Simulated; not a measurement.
# Cl_As in BAs (F-43m), charge +2, part 2 of 2

How does the lattice of BAs (F-43m) respond to Cl_As at charge +2, and which states lie at the filling edge? The model is a cell of 64 host atoms with 1 As taken out and 1 Cl put in.

Plane-wave PAW DFT, PBE; relaxation and single points of a defect supercell at fixed charge in a uniform background.

So far: Starting point; Relaxing the atoms, PBE.

**3. Single point on the relaxed structure**

Level of this step: plane-wave PAW DFT, PBE; single point of a charged defect supercell on the structure relaxed with PBE; PAW set soft_1.

The relaxed structure is kept and the sampling changed to a 2×2×2 shifted mesh. This run also reports how far each state near the gap is spread.

The sampling is now a 2×2×2 shifted mesh.

Input file qp2.point/input.yaml:

```yaml
crystal:
  checkpoint: "../qp2.relax_smeared.run"
  host: checkpoint
total_charge: 2
basis:
  ecutwfc: 420
  xc_grid: 2
hamiltonian:
  xc: pbe
  pseudopotentials: { kind: paw, paw: { folder: soft_1 } }
kpoints:
  mp_grid: { grid: [2, 2, 2], shift: [0.5, 0.5, 0.5] }
scf:
  occupations: { method: fermi_dirac, width: 0.01 }
  max_iter: 80
output:
  forces: true
  eigenvalues: true
  charged_corrections:
    epsilon: 9.86
    static_epsilon: 9.94
    defect_position: [0.375, 0.375, 0.375]
  eigenstates: { localisation: true }
  populations: true
  band_densities: [{ bands: [v1, v1] }, { bands: [c1, c1] }]
  write_density: true
  write_potential: true
  volumetric_format: npy
checkpoint:
  read: "../qp2.relax_smeared.run"
  write: "../qp2.point.run"
  compress: false
  write_wavefunctions: false
  write_every: 100000
```

Run with:

```sh
dft run input.yaml --threads 4 --pin off --max-ram 7536MiB --backend cpu --events-out ev --progress --plain --runs-dir out
```

Numbers of over 12 decimals in the logs are rounded to 6 here.

Output:

```text
[...]
crystal.checkpoint: the structure is that of <dir>, a `relax` run, at its step 10: its result, under pbe at a charge of 2 e; 64 atoms read, 0 with a starting moment; crystal.structure_sha256 for this input is
[...]
Crystal: 64 atoms, lattice volume = 889.892 Å³
Basis set: ecut = 420 eV, 17365 PW (Γ), exchange–correlation on 144×144×144 points (8 copies of the dense FFT grid, shifted against one another)
Bands: 347, of which v1, the nominal top of the filled ones, is band 283 counted from 1 (282 counted from 0)
Symmetry: 1 space group operations
[...]
k-points: 4 of 8 (time reversal used)
[...]
SCF iter   8: F=-156628.607615 eV  HF=-156628.607615 eV  |F-HF|=2.35e-8  |Δ(HF+E_count)|=   2.82e-7  Δρ=1.47e-6  dr2=2.12e-8  ethr=1.77e-11  ⟨swp⟩=9.0  Hψ=8548  notcnv=0
SCF 1 converged in 8 iterations: F = -156628.607615 eV  dr2 = 2.12e-8
[...]
SCF converged after 8 iterations
Free energy (F): -156628.607615 eV
[...]
Internal energy: -156628.607615 eV  (E = F + TS)
E sigma→0 (E₀):  -156628.607615 eV
Fermi energy:    10.257524 eV
[...]
--- Forces (eV/Å), atoms counted from 1 ---
  atom   1  B     -0.04525360     0.00785142     0.04392747
  atom   2  B     -0.00922550     0.04053871    -0.00397776
  [... 2 atoms left out ...]
  atom   5  As    -0.00282430     0.13710863     0.00260854
  atom   6  As    -0.17268060    -0.15904496     0.13101190
  atom   7  As    -0.13040353    -0.16032252     0.17215677
  atom   8  Cl     0.00145266    -0.66952766     0.00186286
  [... 3 atoms left out ...]
  atom  12  B     -0.02943943    -0.03281521     0.02630105
  [... 6 atoms left out ...]
  atom  19  B      0.16963497     0.28206909     0.16592501
  [... 14 atoms left out ...]
  atom  34  B     -0.16653459     0.28377806    -0.16916325
  [... 3 atoms left out ...]
  atom  38  As     0.17106211    -0.15979418    -0.13276090
  [... 14 atoms left out ...]
  atom  53  As     0.00303139     0.13622490    -0.00342016
  [... 3 atoms left out ...]
  atom  57  B      0.02510680    -0.03249791    -0.02748324
  [... 7 atoms left out ...]
  max |Σ_I F_I| component: 6.58e-5 eV/Å
--- Charged-cell corrections in eV (Makov–Payne, q = +2.000 e, ε = 9.860 of the electrons, 9.940 with the ions) ---
[...]
E_corr1          = +0.861584  (monopole, q²α_M/2εL)
  F Makov-Payne    = n/a  (the rows are of the electrons' constant alone; dft place-levels tells what screens the charge)
[...]
--- Band table (eV) ---
[...]
[... further k-points left out ...]
--- Löwdin populations: 64 sites ---
  site symbol       q [e]
     0      B      3.5661
     1      B      3.5726
  [... 2 atoms left out ...]
     4     As     14.3542
     5     As     14.3363
     6     As     14.3362
     7     Cl      6.7282
  [... 3 atoms left out ...]
    11      B      3.4049
  [... 6 atoms left out ...]
    18      B      3.3429
  [... 14 atoms left out ...]
    33      B      3.3429
  [... 3 atoms left out ...]
    37     As     14.3364
  [... 14 atoms left out ...]
    52     As     14.3542
  [... 3 atoms left out ...]
    56      B      3.4049
  [... 7 atoms left out ...]
  spilling = 0.002208 (of n_electrons = 566.000000)
--- Band densities, each state counted as filled ---
  window                                       electrons  max residual (eV)  cut levels
  bands: [v1, v1]                               2.000000            7.8e-10           0
  bands: [c1, c1]                               2.000000             2.2e-4           0
```

It took 2 min on 4 threads of Arm Neoverse V1, shared host; peak memory 5.1 GiB.

In the SCF lines HF is the Harris–Foulkes energy and dr2 the Hartree energy of the density residual, in eV; the loop may stop once dr2 is under the threshold and the program's other checks hold. Hψ counts applications of the Hamiltonian.

Under PBE at a 2×2×2 shifted mesh the largest force component on this structure is 0.67 eV/Å, so it isn't at rest in these settings.

From eigenstates.tsv, first k-point; energies on the run's zero. The participation number counts the atoms that a state is spread over, of 64; bands count from 0.

| spin | band | energy (eV) | occupation | participation | largest share on | share |
| --- | --- | --- | --- | --- | --- | --- |
| both | 277 | 8.679 | 2.00 | 51.5 | B9 | 0.04 |
| both | 278 | 9.053 | 2.00 | 48.5 | As64 | 0.04 |
| both | 279 | 9.074 | 2.00 | 48.8 | B52 | 0.05 |
| both | 280 | 9.128 | 2.00 | 52.9 | B9 | 0.03 |
| both | 281 | 9.759 | 2.00 | 60.5 | B4 | 0.03 |
| both | 282 | 9.766 | 2.00 | 61.0 | B57 | 0.02 |
| both | 283 | 10.738 | 0.00 | 9.5 | B34 | 0.22 |
| both | 284 | 11.269 | 0.00 | 8.4 | B19 | 0.23 |
| both | 285 | 11.990 | 0.00 | 48.1 | B57 | 0.06 |
| both | 286 | 12.069 | 0.00 | 46.5 | B57 | 0.07 |
| both | 287 | 12.090 | 0.00 | 58.9 | B58 | 0.03 |

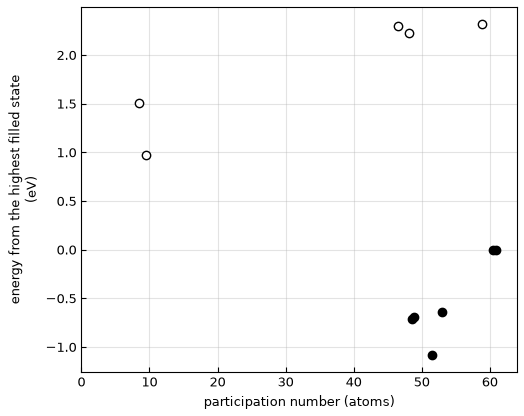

States next to the filling edge at the first k-point: energy against spread. Filled marks are occupied, open marks empty.

Under PBE at the first k-point of a 2×2×2 shifted mesh, the highest filled state is spread over 61 of 64 atoms, and the lowest empty one, 0.97 eV above it, is spread over 9 of 64 atoms.

Valence electrons by atom (Löwdin), nearest atoms first, with the excess over far atoms of the same element, which can also hold differences between inequivalent host sites (the log counts sites from 0):

| atom | distance from the centre (Å) | electrons | excess |
| --- | --- | --- | --- |
| Cl8 | 0.34 | 6.728 | - |
| B12 | 2.21 | 3.405 | -0.159 |
| B57 | 2.21 | 3.405 | -0.159 |
| B34 | 2.51 | 3.343 | -0.221 |
| B19 | 2.51 | 3.343 | -0.221 |
| As5 | 3.37 | 14.354 | 0.009 |
| As53 | 3.38 | 14.354 | 0.009 |
| As7 | 3.42 | 14.336 | -0.009 |

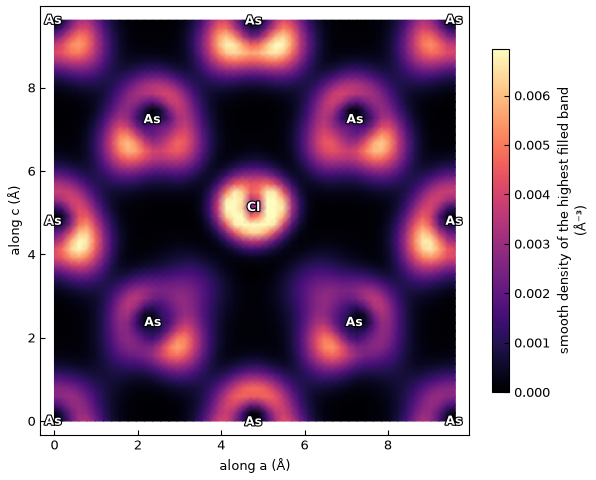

Smooth density of the highest filled band in the ac plane at fractional y = 0.375, through the centre, with atoms of As and Cl within 0.45 Å of it.

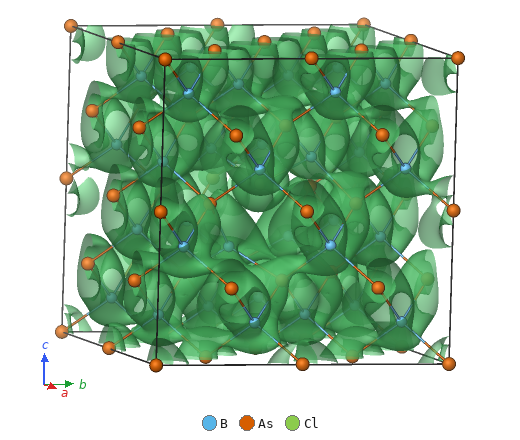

Surface of smooth density of the highest filled band = 0.0028 Å⁻³, which holds about 70 % of the integral of its size. Bonds to atoms that aren't drawn are left out.

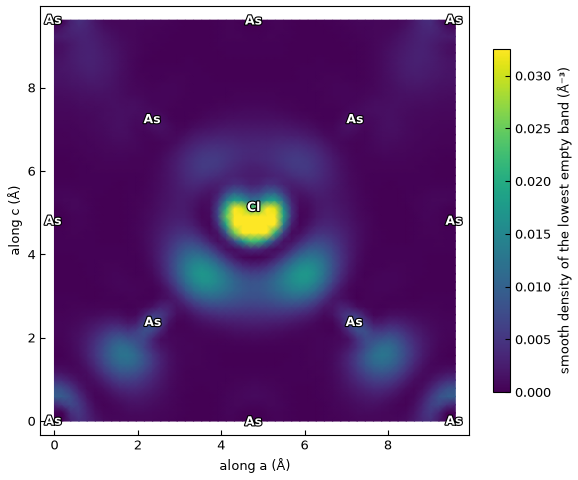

Smooth density of the lowest empty band in the ac plane at fractional y = 0.375, through the centre, with atoms of As and Cl within 0.45 Å of it.

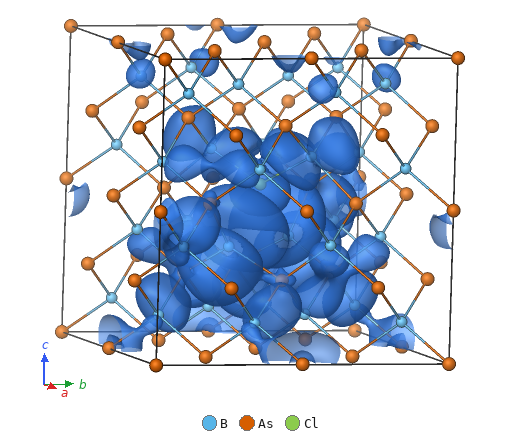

Surface of smooth density of the lowest empty band = 0.0038 Å⁻³, which holds about 70 % of the integral of its size. Bonds to atoms that aren't drawn are left out.

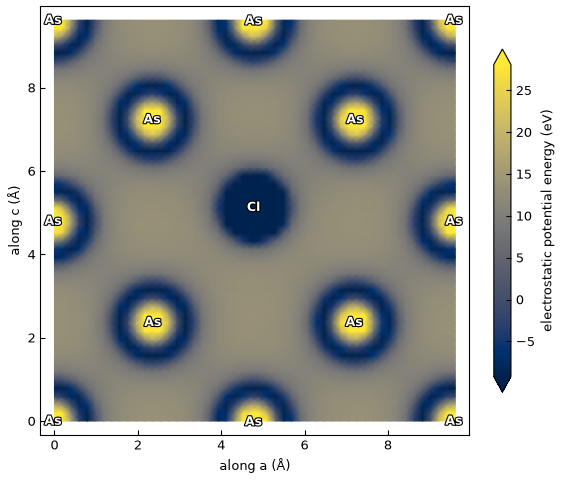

Electrostatic potential energy in the ac plane at fractional y = 0.375, through the centre, with atoms of As and Cl within 0.45 Å of it. With pseudopotentials it is smooth inside the atoms' cores, unlike the true potential.

From the caveats of place-levels on the PBE run of this state at a 2×2×2 shifted mesh, each cut to its opening words:

- charge +2: it parts from the run at its places by a charge that spreads by about 2.2 Å along one vector (1.7 Å or more is wide), by its potential at epsilon 9.86, taken [...]
- charge +2: the host's ions (past the first shell or, of a walk that freed a part, those that it held) aren't shown at rest: they stand up to 0.051 Å off their sites, 4.50 [...]
- charge +2: its displacements don't fall off away from the defect: farther atoms stand 0.013 Å off the host's places

**4. Outcome**

| Property | Result |
| --- | --- |
| charge | +2 |
| total moment | none, the run has no spin polarisation |
| energy gained in the first finished relaxation of this state as set up | 1.57 eV, from the randomly displaced start |
| largest displacement from the ideal sites | 0.42 Å |
| neighbours of Cl8 | B 2.02, B 2.02, B 2.72, B 2.72, As 3.22, As 3.22, As 3.22, As 3.22 Å |
| move of Cl8 off its site | 0.34 Å |
| highest filled state at the first k-point | spread over 61 of 64 atoms |
| lowest empty state at the first k-point | 0.97 eV above it, spread over 9 of 64 atoms |

What this shows: At charge +2 the cell relaxes by 1.57 eV from its start (a figure that depends in part on that start) in its first finished relaxation; after the last one (PBE) atoms stand up to 0.42 Å from the ideal sites; at the first k-point the highest filled state is spread over 61 of 64 atoms and the lowest empty one lies 0.97 eV above it. place-levels (PBE) holds charge +2 at 0 μB (lowest) and 2 μB (0.84 eV over the lowest). The energy fell by 1.573 eV from the randomly displaced start; against the sites as typed, B34 ends farthest off, by 0.42 Å, once the mean shift is taken out. Against a neutral run at the same places, place-levels reads the difference in charge as wide (2.21 Å where it is widest against the cell, wide from 1.67 Å); the carrier so read can be that of either run. Keep in mind: PBE makes the gap too small and tends to spread out bound carriers; force components of up to 0.67 eV/Å remain in a run at the final settings.

[Logs are printed without paths, hosts, clocks, repeated set-up lines and the standing remarks that a program may print on its own settings, such as how far it seeks lower states.]

[Hosts, paths, dates, database ids (printed as entryN), source tags and the programs' standing remarks are cut or masked in the printed files.]

[A defect's name tells the site on which it was built; relaxed atoms can leave that site.]

[For some hosts the program warned that the k-mesh of the response run may be too coarse for force constants and the static dielectric constant; such warnings are not shown here.]
